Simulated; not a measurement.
Ta2Si: single-point calculation

The run: single-point calculation of Ta2Si (slab, 15 atoms in the cell). Method and program: DFT PBE, scalar-relativistic, plane waves, PAW, no spin polarisation.

The structure derives from a Materials Project entry. It belongs to a series of runs on one base structure; here: the slab alone at its places under the adsorbate. Figures and captions count atoms from 1; the log counts them from 0 in places.

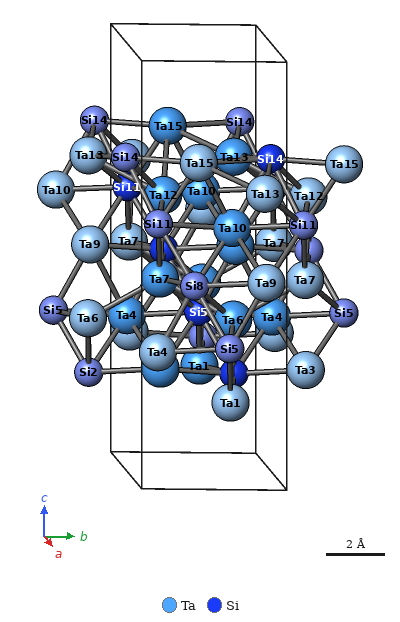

Fig. 1: The input geometry (ball-and-stick view of the cell of the calculation, with the vacuum cut short, seen slightly off an axis; neighbours outside the cell are drawn fainter; atoms are numbered from 1 in the order of the input).

Input file
```yaml
crystal:
  lattice:
    - [5.0435429, 0.0, 0.0]
    - [1.26275619, 4.88290608, 0.0]
    - [0.0, 0.0, 28.6914893562]
  atoms:
    - { symbol: Ta, position: [0.2342478, 0.56143422, 0.3136818688] }
    - { symbol: Si, position: [0.69964408, 0.69964408, 0.3254513186] }
    - { symbol: Ta, position: [0.83785394, 0.16504036, 0.3372207684] }
    - { symbol: Ta, position: [0.36119694, 0.03401052, 0.381786762] }
    - { symbol: Si, position: [0.4994068, 0.4994068, 0.3935562118] }
    - { symbol: Ta, position: [0.96480307, 0.63761665, 0.4053256616] }
    - { symbol: Ta, position: [0.83377324, 0.16095966, 0.4498916551] }
    - { symbol: Si, position: [0.2977420074, 0.3013965938, 0.4622268445] }
    - { symbol: Ta, position: [0.4423679365, 0.7644571946, 0.4737718162] }
    - { symbol: Ta, position: [0.9618256202, 0.6318653219, 0.5199542348] }
    - { symbol: Si, position: [0.0985389427, 0.0936373328, 0.5306659636] }
    - { symbol: Ta, position: [0.5649811487, 0.2415723443, 0.5423280893] }
    - { symbol: Ta, position: [0.4327824083, 0.7552174775, 0.5849545259] }
    - { symbol: Si, position: [0.8852266752, 0.9134879872, 0.60376217] }
    - { symbol: Ta, position: [0.0699790825, 0.3781652597, 0.6061785368] }
basis:
  ecutwfc: 420.0
  fft_grid_basis: typed
kpoints:
  mp_grid: { grid: [5, 5, 1] }
hamiltonian:
  xc: pbe
  pseudopotentials: { kind: paw }
scf:
  occupations: { method: gaussian, width: 0.1 }
output:
  forces: true
  eigenvalues: true
  write_density: true
  volumetric_format: npy
efield:
  axis: 3
  dipole_correction: true
  ramp_width: 0.04
```

Hardware: 4 threads of Arm Neoverse V2, 24 GiB of memory available, shared host.

Launch command:
```bash
dft run input.yaml --threads 4 --pin off --max-ram 8847MiB --backend cpu --events-out ev --progress --plain --runs-dir out
```

The program's output
```
Engine: dft, aarch64-unknown-linux-gnu
Pseudopotentials: kind: paw
Pseudopotential: Ta, paw, valence charge 13, recommended cutoff 420 eV (normal), Ta.paw
Pseudopotential: Si, paw, valence charge 4, recommended cutoff 420 eV (normal), Si.paw
Functional definition: PBE
  parameter kappa = 0.804
  parameter beta = 0.06672455060314922
  exchange = pbe_x(kappa = kappa, mu = beta*pi^2/3)
  correlation = pbe_c(beta = beta)
Crystal: 15 atoms, lattice volume = 706.590 Å³
Basis set: ecut = 420 eV, 13889 PW (Γ), exchange–correlation on 72×72×384 points (8 copies of the dense FFT grid, shifted against one another)
Bands: 90, of which v1, the nominal top of the filled ones, is band 75 counted from 1 (74 counted from 0)
Symmetry: 1 space group operations
Space group: P1 (ITA 1), of the structure as read, at distance tolerance 8.9e-5 Å
k-points: 13 of 25 (time reversal used)
Non-local potential: Ta, projectors of the file, l = 0: 3, l = 1: 2, l = 2: 2, l = 3: 1
Non-local potential: Si, projectors of the file, l = 0: 2, l = 1: 2, l = 2: 2
PAW form: soft (Blöchl's): semilocal exchange-correlation on the pseudo side does not see the compensation charge
PAW one-centre angular grid: Ta, 590 points (default); XC on 64 Gauss nodes
PAW one-centre angular grid: Si, 110 points (default); XC on 64 Gauss nodes
Initial density: superposition of atomic densities (neutral atoms: chi_scale 0, normalization atom), corrected by the library's trained network
Initial wavefunctions: pseudopotential atomic-orbital guess
Functional: x = pbe(κ = 0.804, μ = 0.2195149727645171), c = pbe(β = 0.06672455060314922)
SCF iter   1: F=—  HF=-102501.547626 eV  |F-HF|=—  |Δ(HF+E_count)|=         —  Δρ=3.84e-3  dr2=3.42e-1  ethr=1.77e-3  p=-0.018 e·Å  D=-4.57e-3 V/Å  ΔV_dip=0.13 eV  dr2_dipole=5.83e-3  V_vac-E_F(+/−)=4.18/4.05 eV  ⟨swp⟩=10.1  Hψ=6233  notcnv=0
efield: sawtooth ramp at fractional position 0.9399 (placed from the atoms, in the widest stretch of the axis that holds none; the zero of the levels goes with the place), width 0.0400; the density the first Hamiltonian is built on has a dipole p = -0.018 e·Å; the dipole correction subtracts the counter field D = -4.57e-3 V/Å, which shifts the + side's vacuum level by +0.13 eV against the − side's; the planar-averaged density in the ramp window peaks in size at 3.0e-6 e/Å³
preconditioner: auto → LDOS  [metal: Δε(μ)=0.008 eV  Ē_g=4.712 eV  σ=0.100 eV  W_gap=0.05  n_scr=114 (ndim 8)  ℏωp=11.7 eV  f_vac=0.577  D(μ)=13.75/eV (n_scr^D=86)  β→1.0]
SCF iter   2: F=—  HF=-102501.528173 eV  |F-HF|=—  |Δ(HF+E_count)|=   1.95e-2  Δρ=1.36e-3  dr2=2.05e-2  ethr=2.28e-4  p=-0.020 e·Å  D=-5.09e-3 V/Å  ΔV_dip=0.15 eV  dr2_dipole=1.56e-3  V_vac-E_F(+/−)=3.97/3.82 eV  ⟨swp⟩=2.5  Hψ=1945  notcnv=0  defer=37
SCF iter   3: F=—  HF=-102501.528875 eV  |F-HF|=—  |Δ(HF+E_count)|=   7.02e-4  Δρ=5.36e-4  dr2=8.28e-3  ethr=1.37e-5  p=-0.021 e·Å  D=-5.32e-3 V/Å  ΔV_dip=0.15 eV  dr2_dipole=2.46e-5  V_vac-E_F(+/−)=3.96/3.80 eV  ⟨swp⟩=2.2  Hψ=2109  notcnv=0  defer=37
SCF iter   4: F=—  HF=-102501.528041 eV  |F-HF|=—  |Δ(HF+E_count)|=   8.34e-4  Δρ=2.39e-4  dr2=1.11e-3  ethr=5.52e-6  p=-0.022 e·Å  D=-5.63e-3 V/Å  ΔV_dip=0.16 eV  dr2_dipole=2.01e-5  V_vac-E_F(+/−)=3.93/3.77 eV  ⟨swp⟩=2.0  Hψ=1952  notcnv=0  defer=37
SCF iter   5: F=—  HF=-102501.527931 eV  |F-HF|=—  |Δ(HF+E_count)|=   1.10e-4  Δρ=6.44e-5  dr2=1.41e-4  ethr=7.42e-7  p=-0.023 e·Å  D=-5.78e-3 V/Å  ΔV_dip=0.17 eV  dr2_dipole=2.18e-6  V_vac-E_F(+/−)=3.92/3.75 eV  ⟨swp⟩=2.0  Hψ=1526  notcnv=0  defer=37
SCF iter   6: F=—  HF=-102501.527931 eV  |F-HF|=—  |Δ(HF+E_count)|=   3.78e-7  Δρ=2.36e-5  dr2=1.25e-5  ethr=9.38e-8  p=-0.023 e·Å  D=-5.91e-3 V/Å  ΔV_dip=0.17 eV  dr2_dipole=9.50e-11  V_vac-E_F(+/−)=3.91/3.74 eV  ⟨swp⟩=2.0  Hψ=1569  notcnv=0  defer=37
SCF iter   7: F=—  HF=-102501.528349 eV  |F-HF|=—  |Δ(HF+E_count)|=   4.18e-4  Δρ=8.28e-6  dr2=1.36e-6  ethr=8.34e-9  p=-0.023 e·Å  D=-5.96e-3 V/Å  ΔV_dip=0.17 eV  dr2_dipole=4.71e-8  V_vac-E_F(+/−)=3.90/3.73 eV  ⟨swp⟩=3.4  Hψ=2276  notcnv=0  defer=15
SCF iter   8: F=—  HF=-102501.528350 eV  |F-HF|=—  |Δ(HF+E_count)|=   5.67e-7  Δρ=2.68e-6  dr2=1.17e-7  ethr=9.07e-10  p=-0.023 e·Å  D=-5.98e-3 V/Å  ΔV_dip=0.17 eV  dr2_dipole=2.17e-9  V_vac-E_F(+/−)=3.90/3.73 eV  ⟨swp⟩=2.1  Hψ=1568  notcnv=0  defer=15
SCF iter   9: F=-102501.528350 eV  HF=-102501.528350 eV  |F-HF|=2.78e-8  |Δ(HF+E_count)|=   1.15e-7  Δρ=9.07e-7  dr2=1.25e-8  ethr=6.67e-11  p=-0.023 e·Å  D=-5.99e-3 V/Å  ΔV_dip=0.17 eV  dr2_dipole=7.04e-10  V_vac-E_F(+/−)=3.90/3.73 eV  ⟨swp⟩=17.6  Hψ=6058  notcnv=0
SCF 1 converged in 9 iterations: F = -102501.528350 eV  dr2 = 1.25e-8
  greatest PAW one-centre occupation: 0.999 electrons in one spin orbital (limit 2), on the Ta atom at site 3 (counted from 0), in its partial waves of l = 0
```

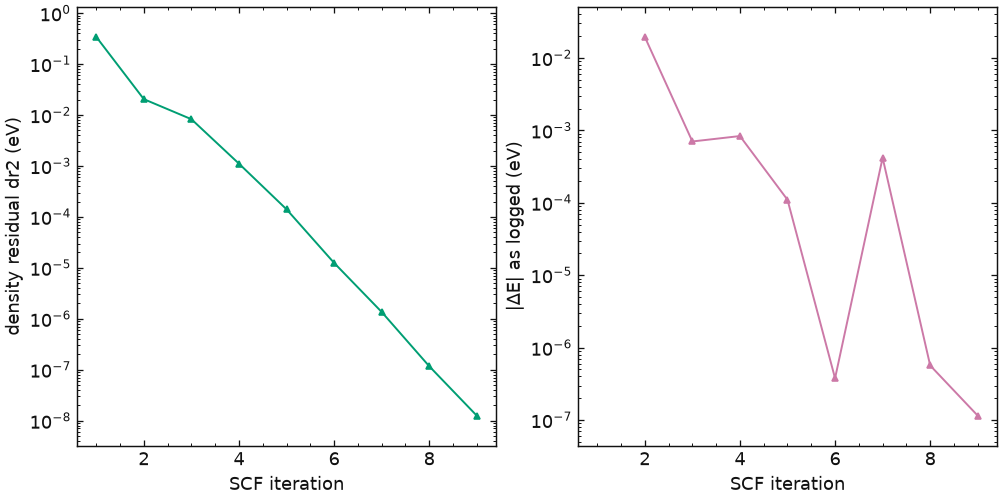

Fig. 2: Convergence of the self-consistent field: density residual dr2 and size of the energy change against the SCF iteration. The residual falls at every step.

```
SCF converged after 9 iterations
Free energy (F): -102501.528350 eV
Harris-Foulkes:  -102501.528350 eV  (|F-HF|=2.78e-8)
Internal energy: -102501.458980 eV  (E = F + TS)
E sigma→0 (E₀):  -102501.493665 eV
Entropy (-TS):   -0.069370 eV (-4.625 meV/atom)
Fermi energy:    3.501156 eV
Dipole field:    D = -0.005967 V/Å  (p = -0.023300 e·Å, saw-weighted, corrected)
Work function:   Φ+ = 3.9037 eV   Φ− = 3.7325 eV
Levels:          The Fermi level and band energies are counted from a zero that moves with the ramp; work functions are not
--- Per-component energies (eV) ---
  E_band       = -3130.237140
  E_kinetic    = 3858.789858
  E_local      = -179147.783427  (includes V_loc(G=0)·N_el)
  E_nonlocal   = 270.463904
  E_hartree    = 87651.025971
  E_xc         = -2460.130152
  E_vxc        = -2273.437343  (∫ρ·V_xc dr)
  E_paw        = -86528.438102  (= ΣΔE_a)
  E_vpaw       = -1140.361208  (= ΣTr[D̂ρ^β])
  E_aug_tail   = 0.001497  (compensation charges beyond the density's cutoff)
  E_efield     = 0.000070  (sawtooth field / dipole correction)
  E_vefield    = 0.046249  (∫n·V_field dr)
  E_ewald      = 73854.611401
  E_smearing   = -0.069370  (= −TS)
  E_closure    = 0.000000  (closes the sum)
  Σ components = -102501.528350   (vs F -102501.528350, Δ=0.00e0)
--- Forces (eV/Å), atoms counted from 1 ---
  atom   1  Ta    -0.54362523    -0.17635658     2.06969566
  atom   2  Si     0.18728061     0.06465188    -1.31460954
  atom   3  Ta     0.33088143     0.21904720     0.37379815
  atom   4  Ta    -0.36992596     0.27978673    -0.69816056
  atom   5  Si     0.08968160    -0.14322613    -0.34472102
  atom   6  Ta     0.25280428    -0.01985387    -0.17331520
  atom   7  Ta     0.04108052    -0.25999331     0.05800555
  atom   8  Si    -0.00610462    -0.02004454     0.02953705
  atom   9  Ta     0.04421484     0.02432127    -0.02525548
  atom  10  Ta    -0.01782709    -0.03682792     0.12696949
  atom  11  Si     0.14642805    -0.00430641     0.00478644
  atom  12  Ta    -0.20018190     0.06746153     0.29497885
  atom  13  Ta    -0.22315336     0.17606657     0.08085710
  atom  14  Si     0.37749605    -0.26526369     0.38467149
  atom  15  Ta    -0.10904935     0.09454465    -0.86729721
  max |Σ_I F_I| component: 5.93e-5 eV/Å
--- Band table (eV; the first three rows and the last of 13) ---
  k-point 0: bands = ["-64.7332", "-64.4929", "-64.3820", "-64.2868", "-64.2373", "-64.2165", "-64.1814", "-64.1700", "-64.1626", "-64.1341", "-31.4454", "-31.2608", "-31.1628", "-31.1525", "-31.0629", "-31.0486", "-31.0261", "-31.0016", "-30.9930", "-30.9471", "-30.9182", "-30.9047", "-30.8854", "-30.8719", "-30.8489", "-30.8371", "-30.8211", "-30.8039", "-30.7780", "-30.7478", "-30.7283", "-30.6975", "-30.6308", "-30.5688", "-30.5405", "-30.4365", "-30.4141", "-30.3791", "-30.3750", "-30.3374", "-8.0347", "-7.0080", "-5.7009", "-4.4722", "-3.8289", "-1.5283", "-1.4801", "-0.9406", "-0.7713", "-0.6672", "-0.6486", "-0.3968", "-0.0372", "0.3362", "0.3776", "0.5843", "0.8017", "1.1364", "1.1658", "1.2407", "1.2711", "1.3223", "1.4432", "1.4881", "1.5379", "1.8499", "1.8919", "2.2292", "2.3096", "2.4683", "2.6742", "3.0729", "3.1932", "3.4344", "3.5331", "3.8493", "3.9010", "3.9669", "4.4041", "4.4515", "4.5090", "4.8294", "4.9899", "5.0732", "5.1385", "5.3103", "5.4460", "5.6690", "5.7197", "5.7779"]
  k-point 1: bands = ["-64.7332", "-64.4928", "-64.3820", "-64.2852", "-64.2349", "-64.2164", "-64.1812", "-64.1715", "-64.1655", "-64.1343", "-31.4486", "-31.2609", "-31.1575", "-31.1475", "-31.0653", "-31.0344", "-31.0307", "-31.0036", "-30.9946", "-30.9598", "-30.9157", "-30.9036", "-30.8876", "-30.8626", "-30.8502", "-30.8304", "-30.8199", "-30.8086", "-30.7666", "-30.7528", "-30.7397", "-30.6926", "-30.6077", "-30.5556", "-30.5375", "-30.4518", "-30.4159", "-30.3975", "-30.3764", "-30.3563", "-7.7951", "-6.8283", "-5.6160", "-4.4520", "-3.6931", "-2.2850", "-1.7058", "-1.2843", "-1.0286", "-0.7347", "-0.3673", "-0.1972", "0.1552", "0.3129", "0.4193", "0.6060", "0.8049", "0.9641", "1.1255", "1.2399", "1.3119", "1.3765", "1.4326", "1.4843", "1.5461", "1.6547", "1.9457", "2.1361", "2.2082", "2.5575", "2.7545", "2.9859", "3.2255", "3.3727", "3.5038", "3.7429", "3.8600", "4.0135", "4.1659", "4.3820", "4.5488", "4.6401", "4.7872", "4.9791", "5.2171", "5.2804", "5.5978", "5.7140", "5.8416", "5.9225"]
  k-point 2: bands = ["-64.7331", "-64.4925", "-64.3820", "-64.2827", "-64.2305", "-64.2163", "-64.1805", "-64.1737", "-64.1711", "-64.1346", "-31.4535", "-31.2600", "-31.1579", "-31.1324", "-31.0669", "-31.0461", "-31.0222", "-31.0069", "-30.9936", "-30.9449", "-30.9220", "-30.9027", "-30.8892", "-30.8608", "-30.8407", "-30.8273", "-30.8184", "-30.8045", "-30.7777", "-30.7566", "-30.7293", "-30.6883", "-30.5750", "-30.5466", "-30.5194", "-30.4650", "-30.4548", "-30.4180", "-30.3821", "-30.3785", "-7.2588", "-6.5382", "-5.5548", "-4.4538", "-3.4607", "-3.0659", "-2.1087", "-1.3678", "-1.2172", "-0.8151", "-0.4469", "-0.2704", "-0.0920", "0.1015", "0.2759", "0.4133", "0.6564", "0.8988", "1.1356", "1.1669", "1.2895", "1.4342", "1.5627", "1.6534", "1.6828", "1.7938", "1.9788", "2.1473", "2.2690", "2.5134", "2.6376", "2.8466", "3.1574", "3.2692", "3.3970", "3.7426", "3.8619", "4.0762", "4.3131", "4.3625", "4.5176", "4.6808", "4.8122", "5.1351", "5.2854", "5.3414", "5.5345", "5.6453", "5.9400", "6.0442"]
  k-point 12: bands = ["-64.7331", "-64.4924", "-64.3801", "-64.2851", "-64.2268", "-64.2208", "-64.1823", "-64.1720", "-64.1658", "-64.1386", "-31.4495", "-31.2775", "-31.1636", "-31.1318", "-31.0860", "-31.0634", "-31.0226", "-30.9995", "-30.9788", "-30.9538", "-30.9093", "-30.8994", "-30.8878", "-30.8604", "-30.8505", "-30.8267", "-30.7978", "-30.7816", "-30.7655", "-30.7468", "-30.7231", "-30.6707", "-30.6010", "-30.5827", "-30.5307", "-30.4954", "-30.4382", "-30.4037", "-30.3865", "-30.3598", "-6.9848", "-6.4095", "-5.5395", "-4.4869", "-3.3300", "-2.9353", "-2.1161", "-1.7907", "-1.6323", "-1.0364", "-0.7491", "-0.2494", "-0.0154", "0.1469", "0.3786", "0.6086", "0.8529", "1.0179", "1.0806", "1.2508", "1.3490", "1.4495", "1.4830", "1.6386", "1.7243", "1.8421", "1.9184", "2.2746", "2.4160", "2.4983", "2.6337", "2.9137", "3.0148", "3.1931", "3.3303", "3.5006", "3.6449", "4.0548", "4.1851", "4.2409", "4.6426", "4.6990", "4.8051", "4.9348", "5.2095", "5.2793", "5.4559", "5.5658", "5.8111", "5.9699"]
```

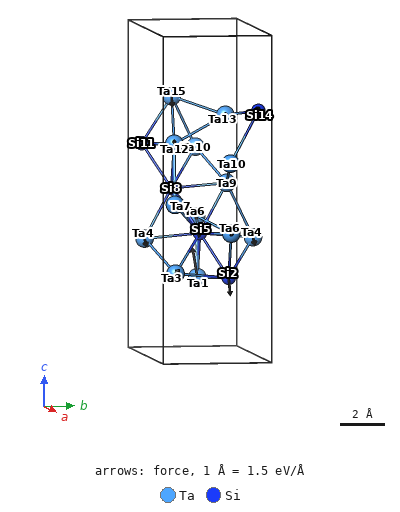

Fig. 3: Forces on the atoms as black arrows (ball-and-stick view of the cell of the calculation, with the vacuum cut short, seen slightly off an axis; atoms are numbered from 1 in the order of the input); the smallest are left out. The largest act on Ta1 (2.15 eV/Å); Si2 (1.33 eV/Å); Ta15 (0.88 eV/Å); Ta4 (0.84 eV/Å). The geometry is not a stationary point of this energy.

Key numbers

| quantity | value |
| --- | --- |
| outcome | converged |
| electrons treated | 150 |
| free energy | −102501.5284 eV |
| work function, top face | 3.90 eV |
| work function, bottom face | 3.73 eV |
| Fermi energy | 3.501 eV |
| gap on the k-point mesh | none (metallic) |
| work function (upper face) | 3.90 eV |
| largest force (length of the vector) | 2.147 eV/Å |
| wall time | 25 s (CPU time 1.7 min) |
| peak memory | 1.7 GiB |

Notes

Spin–orbit coupling is left out, which matters for Ta.
